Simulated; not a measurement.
# Charge state 0 of P_Zn in ZnO (P6_3mc)

One charge state (0) of a substitutional impurity in ZnO (P6_3mc), run in a cell of 72 host atoms with 1 Zn taken out and 1 P put in.

Main program and level: unnamed code; plane-wave PAW DFT, r2SCAN; relaxation and single points of a defect supercell.

## Step 1: Set-up

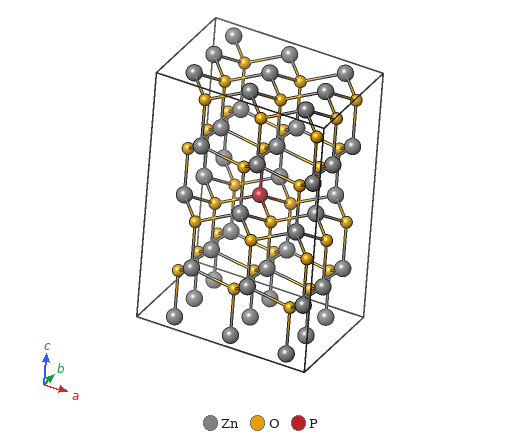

The cell as given, slightly off an axis (zinc grey, oxygen orange, phosphorus red). Some periodic images of atoms are drawn too.

The cell holds 72 atoms: 35 Zn, 36 O and 1 P. Its edges and angles: a = 9.705 Å, b = 9.705 Å, c = 10.424 Å, α = 90.0°, β = 90.0°, γ = 120.0°. It derives from ZnO (space group P6_3mc). Nearest the centre at fractional (0.444, 0.556, 0.500): P38 at 0.00 Å, O11 at 1.97 Å, O43 at 1.97 Å, O35 at 1.97 Å, O40 at 1.98 Å, Zn9 at 3.21 Å, Zn41 at 3.21 Å, Zn13 at 3.21 Å.

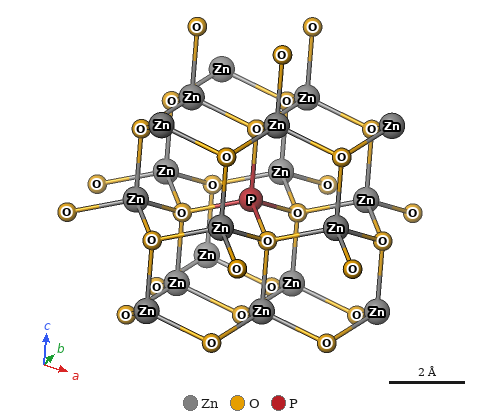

The atoms within 5 Å of the centre.

Known beforehand: the electronic dielectric constant, (5.30, 5.30, 5.34), and the static one, (10.07, 10.07, 10.93), from a response run on this crystal (DFPT, PBEsol) at that run's own cell.

The cell's shortest repeat is 9.7 Å.

The total moment is held at 1 μB.

## Step 2: Relaxation, r2SCAN

Random displacements of about 0.05 Å break the site symmetry at the start, so that the relaxation can reach a distorted minimum if there is one. Forces are taken at one point at (¼, ¼, ¼). The electron count is odd, so at least one spin is unpaired; this run locks the moment at 1 μB.

q0_M1.relax/input.yaml reads:

```yaml
crystal:
  lattice:
    - [9.70468648, 0.0, 0.0]
    - [-4.85234324, 8.40450503, 0.0]
    - [0.0, 0.0, 10.424417]
  atoms:
    - { symbol: Zn, position: [0.22222222, 0.11111111, 0.25020876] }
    - { symbol: Zn, position: [0.11111111, 0.22222222, 0.00020876] }
    - { symbol: O, position: [0.22222222, 0.11111111, 0.43994624] }
    - { symbol: O, position: [0.11111111, 0.22222222, 0.18994624] }
    - { symbol: Zn, position: [0.22222222, 0.11111111, 0.75020876] }
    - { symbol: Zn, position: [0.11111111, 0.22222222, 0.50020876] }
    - { symbol: O, position: [0.22222222, 0.11111111, 0.93994624] }
    - { symbol: O, position: [0.11111111, 0.22222222, 0.68994624] }
    - { symbol: Zn, position: [0.22222222, 0.44444444, 0.25020876] }
    - { symbol: Zn, position: [0.11111111, 0.55555556, 0.00020876] }
    - { symbol: O, position: [0.22222222, 0.44444444, 0.43994624] }
    - { symbol: O, position: [0.11111111, 0.55555556, 0.18994624] }
    - { symbol: Zn, position: [0.22222222, 0.44444444, 0.75020876] }
    - { symbol: Zn, position: [0.11111111, 0.55555556, 0.50020876] }
    - { symbol: O, position: [0.22222222, 0.44444444, 0.93994624] }
    - { symbol: O, position: [0.11111111, 0.55555556, 0.68994624] }
    - { symbol: Zn, position: [0.22222222, 0.77777778, 0.25020876] }
    - { symbol: Zn, position: [0.11111111, 0.88888889, 0.00020876] }
    - { symbol: O, position: [0.22222222, 0.77777778, 0.43994624] }
    - { symbol: O, position: [0.11111111, 0.88888889, 0.18994624] }
    - { symbol: Zn, position: [0.22222222, 0.77777778, 0.75020876] }
    - { symbol: Zn, position: [0.11111111, 0.88888889, 0.50020876] }
    - { symbol: O, position: [0.22222222, 0.77777778, 0.93994624] }
    - { symbol: O, position: [0.11111111, 0.88888889, 0.68994624] }
    - { symbol: Zn, position: [0.55555556, 0.11111111, 0.25020876] }
    - { symbol: Zn, position: [0.44444444, 0.22222222, 0.00020876] }
    - { symbol: O, position: [0.55555556, 0.11111111, 0.43994624] }
    - { symbol: O, position: [0.44444444, 0.22222222, 0.18994624] }
    - { symbol: Zn, position: [0.55555556, 0.11111111, 0.75020876] }
    - { symbol: Zn, position: [0.44444444, 0.22222222, 0.50020876] }
    - { symbol: O, position: [0.55555556, 0.11111111, 0.93994624] }
    - { symbol: O, position: [0.44444444, 0.22222222, 0.68994624] }
    - { symbol: Zn, position: [0.55555556, 0.44444444, 0.25020876] }
    - { symbol: Zn, position: [0.44444444, 0.55555556, 0.00020876] }
    - { symbol: O, position: [0.55555556, 0.44444444, 0.43994624] }
    - { symbol: O, position: [0.44444444, 0.55555556, 0.18994624] }
    - { symbol: Zn, position: [0.55555556, 0.44444444, 0.75020876] }
    - { symbol: P, position: [0.44444444, 0.55555556, 0.50020876] }
    - { symbol: O, position: [0.55555556, 0.44444444, 0.93994624] }
    - { symbol: O, position: [0.44444444, 0.55555556, 0.68994624] }
    - { symbol: Zn, position: [0.55555556, 0.77777778, 0.25020876] }
    - { symbol: Zn, position: [0.44444444, 0.88888889, 0.00020876] }
    - { symbol: O, position: [0.55555556, 0.77777778, 0.43994624] }
    - { symbol: O, position: [0.44444444, 0.88888889, 0.18994624] }
    - { symbol: Zn, position: [0.55555556, 0.77777778, 0.75020876] }
    - { symbol: Zn, position: [0.44444444, 0.88888889, 0.50020876] }
    - { symbol: O, position: [0.55555556, 0.77777778, 0.93994624] }
    - { symbol: O, position: [0.44444444, 0.88888889, 0.68994624] }
    - { symbol: Zn, position: [0.88888889, 0.11111111, 0.25020876] }
    - { symbol: Zn, position: [0.77777778, 0.22222222, 0.00020876] }
    - { symbol: O, position: [0.88888889, 0.11111111, 0.43994624] }
    - { symbol: O, position: [0.77777778, 0.22222222, 0.18994624] }
    - { symbol: Zn, position: [0.88888889, 0.11111111, 0.75020876] }
    - { symbol: Zn, position: [0.77777778, 0.22222222, 0.50020876] }
    - { symbol: O, position: [0.88888889, 0.11111111, 0.93994624] }
    - { symbol: O, position: [0.77777778, 0.22222222, 0.68994624] }
    - { symbol: Zn, position: [0.88888889, 0.44444444, 0.25020876] }
    - { symbol: Zn, position: [0.77777778, 0.55555556, 0.00020876] }
    - { symbol: O, position: [0.88888889, 0.44444444, 0.43994624] }
    - { symbol: O, position: [0.77777778, 0.55555556, 0.18994624] }
    - { symbol: Zn, position: [0.88888889, 0.44444444, 0.75020876] }
    - { symbol: Zn, position: [0.77777778, 0.55555556, 0.50020876] }
    - { symbol: O, position: [0.88888889, 0.44444444, 0.93994624] }
    - { symbol: O, position: [0.77777778, 0.55555556, 0.68994624] }
    - { symbol: Zn, position: [0.88888889, 0.77777778, 0.25020876] }
    - { symbol: Zn, position: [0.77777778, 0.88888889, 0.00020876] }
    - { symbol: O, position: [0.88888889, 0.77777778, 0.43994624] }
    - { symbol: O, position: [0.77777778, 0.88888889, 0.18994624] }
    - { symbol: Zn, position: [0.88888889, 0.77777778, 0.75020876] }
    - { symbol: Zn, position: [0.77777778, 0.88888889, 0.50020876] }
    - { symbol: O, position: [0.88888889, 0.77777778, 0.93994624] }
    - { symbol: O, position: [0.77777778, 0.88888889, 0.68994624] }
  host:
    repeats: [3, 3, 2]
    atoms:
      - { symbol: Zn, position: [0.66666667, 0.33333333, 0.50041752] }
      - { symbol: Zn, position: [0.33333333, 0.66666667, 0.00041752] }
      - { symbol: O, position: [0.66666667, 0.33333333, 0.87989248] }
      - { symbol: O, position: [0.33333333, 0.66666667, 0.37989248] }
basis:
  ecutwfc: 500
  xc_grid: 2
hamiltonian:
  xc: r2scan
  pseudopotentials: { kind: paw, paw: { folder: soft_1 } }
kpoints:
  mp_grid: { grid: [1, 1, 1], shift: [0.25, 0.25, 0.25] }
magnetization:
  spin_polarized: true
  initial_magnetization: 1
  spin_locking: { lock_magnetization: hard }
scf:
  occupations: { method: fixed }
  max_iter: 60
output:
  forces: true
  charged_corrections:
    epsilon: [5.3, 5.3, 5.34]
    static_epsilon: [10.07, 10.07, 10.93]
    defect_position: [0.444444, 0.555556, 0.500209]
relax:
  f_tol: 0.02
  max_steps: 80
  random_displacement: { amplitude: 0.05, seed: 4728 }
checkpoint:
  write: "../q0_M1.relax.run"
  compress: false
  write_wavefunctions: true
  write_every: 100000
```

Started as:

```bash
> dft run input.yaml --threads 4 --pin off --max-ram 15073MiB --backend cpu --events-out ev --progress --plain --runs-dir out
```

Numbers of over 12 decimals in the logs are rounded to 6 here.

The log of the run:

```text
[... repeated set-up lines and file paths are left out, and long positions are rounded to six places ...]
Warning: This run holds its total moment fixed (magnetization.spin_locking.lock_magnetization: hard) and mixes its density by anderson or broyden (scf.mixing.algorithm, typed or taken by auto). [...]
Engine: dft, aarch64-unknown-linux-gnu
Pseudopotentials: kind: paw
Pseudopotential: Zn, paw, valence charge 12, recommended cutoff 500 eV (meta_gga), soft_1/Zn.paw
Pseudopotential: O, paw, valence charge 6, recommended cutoff 500 eV (meta_gga), soft_1/O.paw
Pseudopotential: P, paw, valence charge 5, recommended cutoff 500 eV (meta_gga), soft_1/P.paw
Functional definition: r2SCAN
  parameter k0 = 0.174
  parameter k1 = 0.065
  parameter a1 = 4.9479
  exchange = r2scan_x(k0 = k0, k1 = k1, a1 = a1)
  correlation = r2scan_c
Crystal: 72 atoms, lattice volume = 850.248 Å³
Basis set: ecut = 500 eV, 21561 PW (Γ), exchange–correlation on 144×144×160 points (8 copies of the dense FFT grid, shifted against one another)
Bands: 393, of which v1, the nominal top of the filled ones, is band 321 counted from 1 (320 counted from 0)
Symmetry: 1 space group operations
k-points: 1
Non-local potential: Zn, projectors of the file, l = 0: 2, l = 1: 2, l = 2: 3, l = 3: 1
Non-local potential: O, projectors of the file, l = 0: 2, l = 1: 2, l = 2: 1
Non-local potential: P, projectors of the file, l = 0: 2, l = 1: 2, l = 2: 1
PAW form: soft (Blöchl's): semilocal exchange-correlation on the pseudo side does not see the compensation charge
PAW frozen core: Zn, regenerated for the run's functional (the file was generated under x = pbe(κ = 0.804, μ = 0.219515), c = pbe(β = 0.066725))
PAW frozen core: O, regenerated for the run's functional (the file was generated under x = pbe(κ = 0.804, μ = 0.219515), c = pbe(β = 0.066725))
PAW frozen core: P, regenerated for the run's functional (the file was generated under x = pbe(κ = 0.804, μ = 0.219515), c = pbe(β = 0.066725))
PAW one-centre angular grid: Zn, 590 points (default); XC on 160 Gauss nodes
PAW one-centre angular grid: O, 302 points (default); XC on 160 Gauss nodes
PAW one-centre angular grid: P, 302 points (default); XC on 160 Gauss nodes
Initial density: superposition of atomic densities (chi_scale 0.1, normalization cell, long waves kept (reshape's long-wave potential 0.42 eV rms))
Starting moments: Σ|m| = 1 μB on 72 of 72 sites
Initial wavefunctions: pseudopotential atomic-orbital guess
Functional: x = r2scan, c = r2scan; τ floored in thin density (d = 2e-4 eV/Å³)
SCF iter   1: F=—  HF=-137669.865973 eV  |F-HF|=—  |Δ(HF+E_count)|=         —  Δρ=6.52e-2 (↑6.23e-2 ↓6.52e-2)  dr2=1.01e2  dr2_τ=4.50e-1  dr2_m=3.38e-2  M=1.000 μB ∫|m|=1.012 μB  β_m=1.20  ethr=3.10e-3  ⟨swp⟩=5.0  Hψ=2868  notcnv=0  defer=140
preconditioner: auto → Resta (q_TF=auto, 2.603 Å⁻¹)  ε∞=5.6  [insulator: Δε(μ)=0.166 eV  Ē_g=14.957 eV  n_scr=242 (ndim 8)  ℏωp=32.2 eV  f_vac=0.000  ε∞_Penn≈5.6]
spin=Collinear: Resta preconditioning applied to the charge; magnetization (m = ρ↑ − ρ↓) channel mixes plain (no charge-response kernel on spin).
SCF iter   2: F=—  HF=-137650.487301 eV  |F-HF|=—  |Δ(HF+E_count)|=    1.94e1  Δρ=3.35e-2 (↑3.35e-2 ↓3.32e-2)  dr2=2.97e1  dr2_τ=1.08e-1  dr2_m=5.43e-3  M=1.000 μB ∫|m|=1.046 μB  β_m=1.20  ethr=3.10e-3  ⟨swp⟩=2.5  Hψ=1436  notcnv=0  defer=138  κ⁻¹=1.0e0(r=1)
SCF iter   3: F=—  HF=-137645.966466 eV  |F-HF|=—  |Δ(HF+E_count)|=    4.52e0  Δρ=1.02e-2 (↑9.79e-3 ↓1.02e-2)  dr2=4.00e0  dr2_τ=2.90e-2  dr2_m=4.95e-3  M=1.000 μB ∫|m|=1.095 μB  β_m=1.20  ethr=3.10e-3  ⟨swp⟩=2.0  Hψ=1228  notcnv=0  defer=140  κ⁻¹=4.2e-2(r=2)
SCF iter   4: F=—  HF=-137645.293425 eV  |F-HF|=—  |Δ(HF+E_count)|=   6.73e-1  Δρ=5.56e-3 (↑5.55e-3 ↓5.56e-3)  dr2=8.66e-1  dr2_τ=8.49e-3  dr2_m=1.48e-3  M=1.000 μB ∫|m|=1.063 μB  β_m=1.20  ethr=6.23e-4  ⟨swp⟩=3.5  Hψ=1468  notcnv=0  defer=141  κ⁻¹=8.9e-3(r=3)
SCF iter   5: F=—  HF=-137645.618909 eV  |F-HF|=—  |Δ(HF+E_count)|=   3.25e-1  Δρ=3.57e-3 (↑3.57e-3 ↓3.44e-3)  dr2=2.47e-1  dr2_τ=2.24e-3  dr2_m=7.49e-4  M=1.000 μB ∫|m|=1.057 μB  β_m=1.20  ethr=1.35e-4  ⟨swp⟩=3.0  Hψ=1271  notcnv=0  defer=141  κ⁻¹=1.3e-3(r=4)
SCF iter   6: F=—  HF=-137645.788403 eV  |F-HF|=—  |Δ(HF+E_count)|=   1.69e-1  Δρ=1.73e-3 (↑1.54e-3 ↓1.73e-3)  dr2=5.09e-2  dr2_τ=3.72e-4  dr2_m=1.09e-3  M=1.000 μB ∫|m|=1.071 μB  β_m=1.20  ethr=3.86e-5  ⟨swp⟩=3.0  Hψ=1469  notcnv=0  defer=141  κ⁻¹=5.5e-4(r=5)
SCF iter   7: F=—  HF=-137645.772269 eV  |F-HF|=—  |Δ(HF+E_count)|=   1.61e-2  Δρ=8.53e-4 (↑8.53e-4 ↓7.80e-4)  dr2=1.47e-2  dr2_τ=1.73e-4  dr2_m=2.48e-4  M=1.000 μB ∫|m|=1.073 μB  β_m=1.20  ethr=7.94e-6  ⟨swp⟩=3.0  Hψ=1234  notcnv=0  defer=141  κ⁻¹=7.4e-5(r=6)
SCF iter   8: F=—  HF=-137645.766053 eV  |F-HF|=—  |Δ(HF+E_count)|=   6.22e-3  Δρ=5.62e-4 (↑5.62e-4 ↓5.52e-4)  dr2=7.48e-3  dr2_τ=8.38e-5  dr2_m=4.68e-5  M=1.000 μB ∫|m|=1.069 μB  β_m=1.20  ethr=2.29e-6  ⟨swp⟩=2.0  Hψ=1267  notcnv=0  defer=141  κ⁻¹=1.6e-5(r=7)
SCF iter   9: F=—  HF=-137645.766592 eV  |F-HF|=—  |Δ(HF+E_count)|=   5.39e-4  Δρ=2.22e-4 (↑2.19e-4 ↓2.22e-4)  dr2=7.65e-4  dr2_τ=8.95e-6  dr2_m=2.63e-5  M=1.000 μB ∫|m|=1.062 μB  β_m=1.20  ethr=1.17e-6  ⟨swp⟩=3.0  Hψ=1592  notcnv=0  defer=141  κ⁻¹=3.3e-6(r=8)
[...]
relax step   9: F+E_penalty+E_count = -137648.53414538 eV  Δ(F+E_penalty+E_count) = -3.287e-2 eV  max|allowed force component| = 4.992e-2 eV/Å  Δτ_max = 0.0645 Å  (6 SCF iters, dr2 threshold 1.00e-4 eV, accepted)
relax step  10: F+E_penalty+E_count = -137648.53415736 eV  Δ(F+E_penalty+E_count) = -1.199e-5 eV  max|allowed force component| = 5.116e-2 eV/Å  Δτ_max = 0.0000 Å  (6 SCF iters, accepted)
relax step  11: F+E_penalty+E_count = -137648.53588003 eV  Δ(F+E_penalty+E_count) = -1.723e-3 eV  max|allowed force component| = 2.435e-2 eV/Å  Δτ_max = 0.0178 Å  (9 SCF iters, accepted)
[...]
relax step  12: F+E_penalty+E_count = -137648.53619230 eV  Δ(F+E_penalty+E_count) = -3.123e-4 eV  max|allowed force component| = 7.471e-3 eV/Å  Δτ_max = 0.0051 Å  (8 SCF iters, accepted)
NSCF: frozen V_eff on 1 k-points
the band table was solved once a step of the walk had ended and its energy, with any forces and stress, was formed, with the checks that follow a solve (3038 applications of the Hamiltonian). They found nothing against the state; [...]
iter 1 solved again at ethr=2.34e-12 eV; its pass at ethr=3.10e-3 eV (dr2=1.50e-8 eV) is discarded
SCF iter   1: F=—  HF=-137648.536192 eV  |F-HF|=—  |Δ(HF+E_count)|=         —  Δρ=1.05e-6 (↑1.05e-6 ↓9.95e-7)  dr2=1.49e-8  dr2_τ=1.91e-10  dr2_m=4.55e-11  M=1.000 μB ∫|m|=1.052 μB  β_m=1.20  ethr=2.34e-12  ⟨swp⟩=2.0  Hψ=2768  notcnv=0
SCF iter   2: F=-137648.536192 eV  HF=-137648.536192 eV  |F-HF|=1.78e-8  |Δ(HF+E_count)|=   1.85e-8  Δρ=7.62e-7 (↑7.52e-7 ↓7.62e-7)  dr2=9.10e-9  dr2_τ=1.03e-10  dr2_m=1.89e-12  M=1.000 μB ∫|m|=1.052 μB  ethr=2.33e-12  ⟨swp⟩=2.5  Hψ=1436  notcnv=0
SCF 13 converged in 2 iterations: F = -137648.536192 eV  dr2 = 9.10e-9
NSCF: frozen V_eff on 1 k-points
the band table was solved once a step of the walk had ended and its energy, with any forces and stress, was formed, with the checks that follow a solve (2230 applications of the Hamiltonian). They found nothing against the state; [...]
SCF converged after 2 iterations
Stability not checked: this state was not tested for a lower state beside it, because the mixer in use, unlike msr1, does not test its closes by its own steps (another_mixer; see scf.mixing.algorithm and scf.lower_state_search)
Magnetization: 1.0000 μB (321.0000 up, 320.0000 down)
Absolute magnetization: 1.0669 μB (∫|ρ↑−ρ↓|, with the PAW one-centre terms)
Spin contamination: 0.0002 ħ² per cell (⟨S²⟩ above its minimum at these occupations)
Per-site moments (μB) at R_I (Å): [(0.00193964, 0.804081), (0.00245285, 0.811816), (0.00858278, 0.801953), [... 69 left out ...]
Free energy (F): -137648.536192 eV
Harris-Foulkes:  -137648.536192 eV  (|F-HF|=1.78e-8)
Internal energy: -137648.536192 eV  (E = F + TS)
E sigma→0 (E₀):  -137648.536192 eV
Fermi energy:    9.525080 (↑ 9.525080, ↓ 7.498854) eV
--- Per-component energies (eV) ---
  E_band       = 813.524763
  E_kinetic    = 11272.825382
  E_local      = -78896.483387  (includes V_loc(G=0)·N_el)
  E_nonlocal   = 31005.714079
  E_hartree    = 29819.004689
  E_xc         = -5046.331980
  E_vxc        = -5505.462211  (∫ρ·V_xc dr)
  E_paw        = -73648.464166  (= ΣΔE_a)
  E_vpaw       = -17025.349398  (= ΣTr[D̂ρ^β])
  E_aug_tail   = 0.011628  (compensation charges beyond the density's cutoff)
  E_vtau       = 324.259270  (kinetic-family band-sum trace: ∫τ·v_τ [+ j·A + Jᵃ·Aᵃ] dr)
  E_ewald      = -52147.180124
  E_core_change = -7.632313  (= ΣΔE_core)
  E_smearing   = -0.000000  (= −TS)
  E_closure    = 0.000000  (closes the sum)
  Σ components = -137648.536192   (vs F -137648.536192, Δ=0.00e0)
--- Forces (eV/Å), atoms counted from 1 ---
  atom   1  Zn     0.00085917    -0.00133225    -0.00015552
  atom   2  Zn     0.00017544     0.00033763     0.00017581
  [... 6 atoms left out ...]
  atom   9  Zn     0.00080805     0.00135805    -0.00207363
  [... 1 atom left out ...]
  atom  11  O     -0.00153346     0.00180922    -0.00093427
  [... 1 atom left out ...]
  atom  13  Zn     0.00265238    -0.00050805     0.00093299
  [... 19 atoms left out ...]
  atom  33  Zn     0.00310271     0.00090807     0.00696608
  [... 1 atom left out ...]
  atom  35  O     -0.00248966    -0.00112229    -0.00426806
  [... 2 atoms left out ...]
  atom  38  P      0.00405745     0.00198870     0.00747535
  [... 1 atom left out ...]
  atom  40  O     -0.00209693    -0.00267299    -0.00727802
  atom  41  Zn     0.00081926    -0.00015237     0.00102139
  [... 1 atom left out ...]
  atom  43  O     -0.00208985    -0.00472559    -0.00153155
  [... 1 atom left out ...]
  atom  45  Zn     0.00024359    -0.00012642    -0.00033247
  [... 27 atoms left out ...]
  max |Σ_I F_I| component: 1.34e-2 eV/Å
--- Band table (eV) ---
  k-point 0 ↑: bands = ["-14.7823", "-13.2157", "-13.2131", "-12.0692", [... 385 left out ...] "17.5346", "17.6635", "17.7072", "17.7715"]
  k-point 0 ↓: bands = ["-14.7632", "-13.1928", "-13.1890", "-12.0472", [... 385 left out ...] "17.5664", "17.6946", "17.7415", "17.8039"]
--- Relaxed structure (12 steps of the walk, 12 accepted, 0 SCFs on fresh bases) ---
  F+E_penalty+E_count = -137648.53619230 eV   max|allowed force component| = 7.471e-3 eV/Å
  atoms:
    - { symbol: Zn, position: [0.224075, 0.112821, 0.249013] }
    - { symbol: Zn, position: [0.108992, 0.222918, 0.003642] }
    [... 6 atoms left out ...]
    - { symbol: Zn, position: [0.224859, 0.447636, 0.248159] }
    [... 1 atom left out ...]
    - { symbol: O, position: [0.260909, 0.473451, 0.459764] }
    [... 1 atom left out ...]
    - { symbol: Zn, position: [0.209170, 0.442863, 0.756387] }
    [... 19 atoms left out ...]
    - { symbol: Zn, position: [0.559650, 0.439806, 0.243855] }
    [... 1 atom left out ...]
    - { symbol: O, position: [0.611930, 0.388127, 0.403558] }
    [... 2 atoms left out ...]
    - { symbol: P, position: [0.446506, 0.552843, 0.508962] }
    [... 1 atom left out ...]
    - { symbol: O, position: [0.432793, 0.566968, 0.666752] }
    - { symbol: Zn, position: [0.551737, 0.774603, 0.247643] }
    [... 1 atom left out ...]
    - { symbol: O, position: [0.526144, 0.738271, 0.459696] }
    [... 1 atom left out ...]
    - { symbol: Zn, position: [0.556854, 0.790466, 0.756539] }
    [... 27 atoms left out ...]
```

The job ended after 15 min (4 threads of Arm Neoverse V1, shared host; peak memory 5 GiB; 60 min of CPU time).

(Continued in part 2 of 2.)

[Logs are printed without paths, hosts, clocks, repeated set-up lines and the standing remarks that a program may print on its own settings, such as how far it seeks lower states.]

[Hosts, paths, dates, database ids (printed as entryN), source tags and the programs' standing remarks are cut or masked in the printed files.]

[A defect's name tells the site on which it was built; relaxed atoms can leave that site.]

[For some hosts the program warned that the k-mesh of the response run may be too coarse for force constants and the static dielectric constant; such warnings are not shown here.]
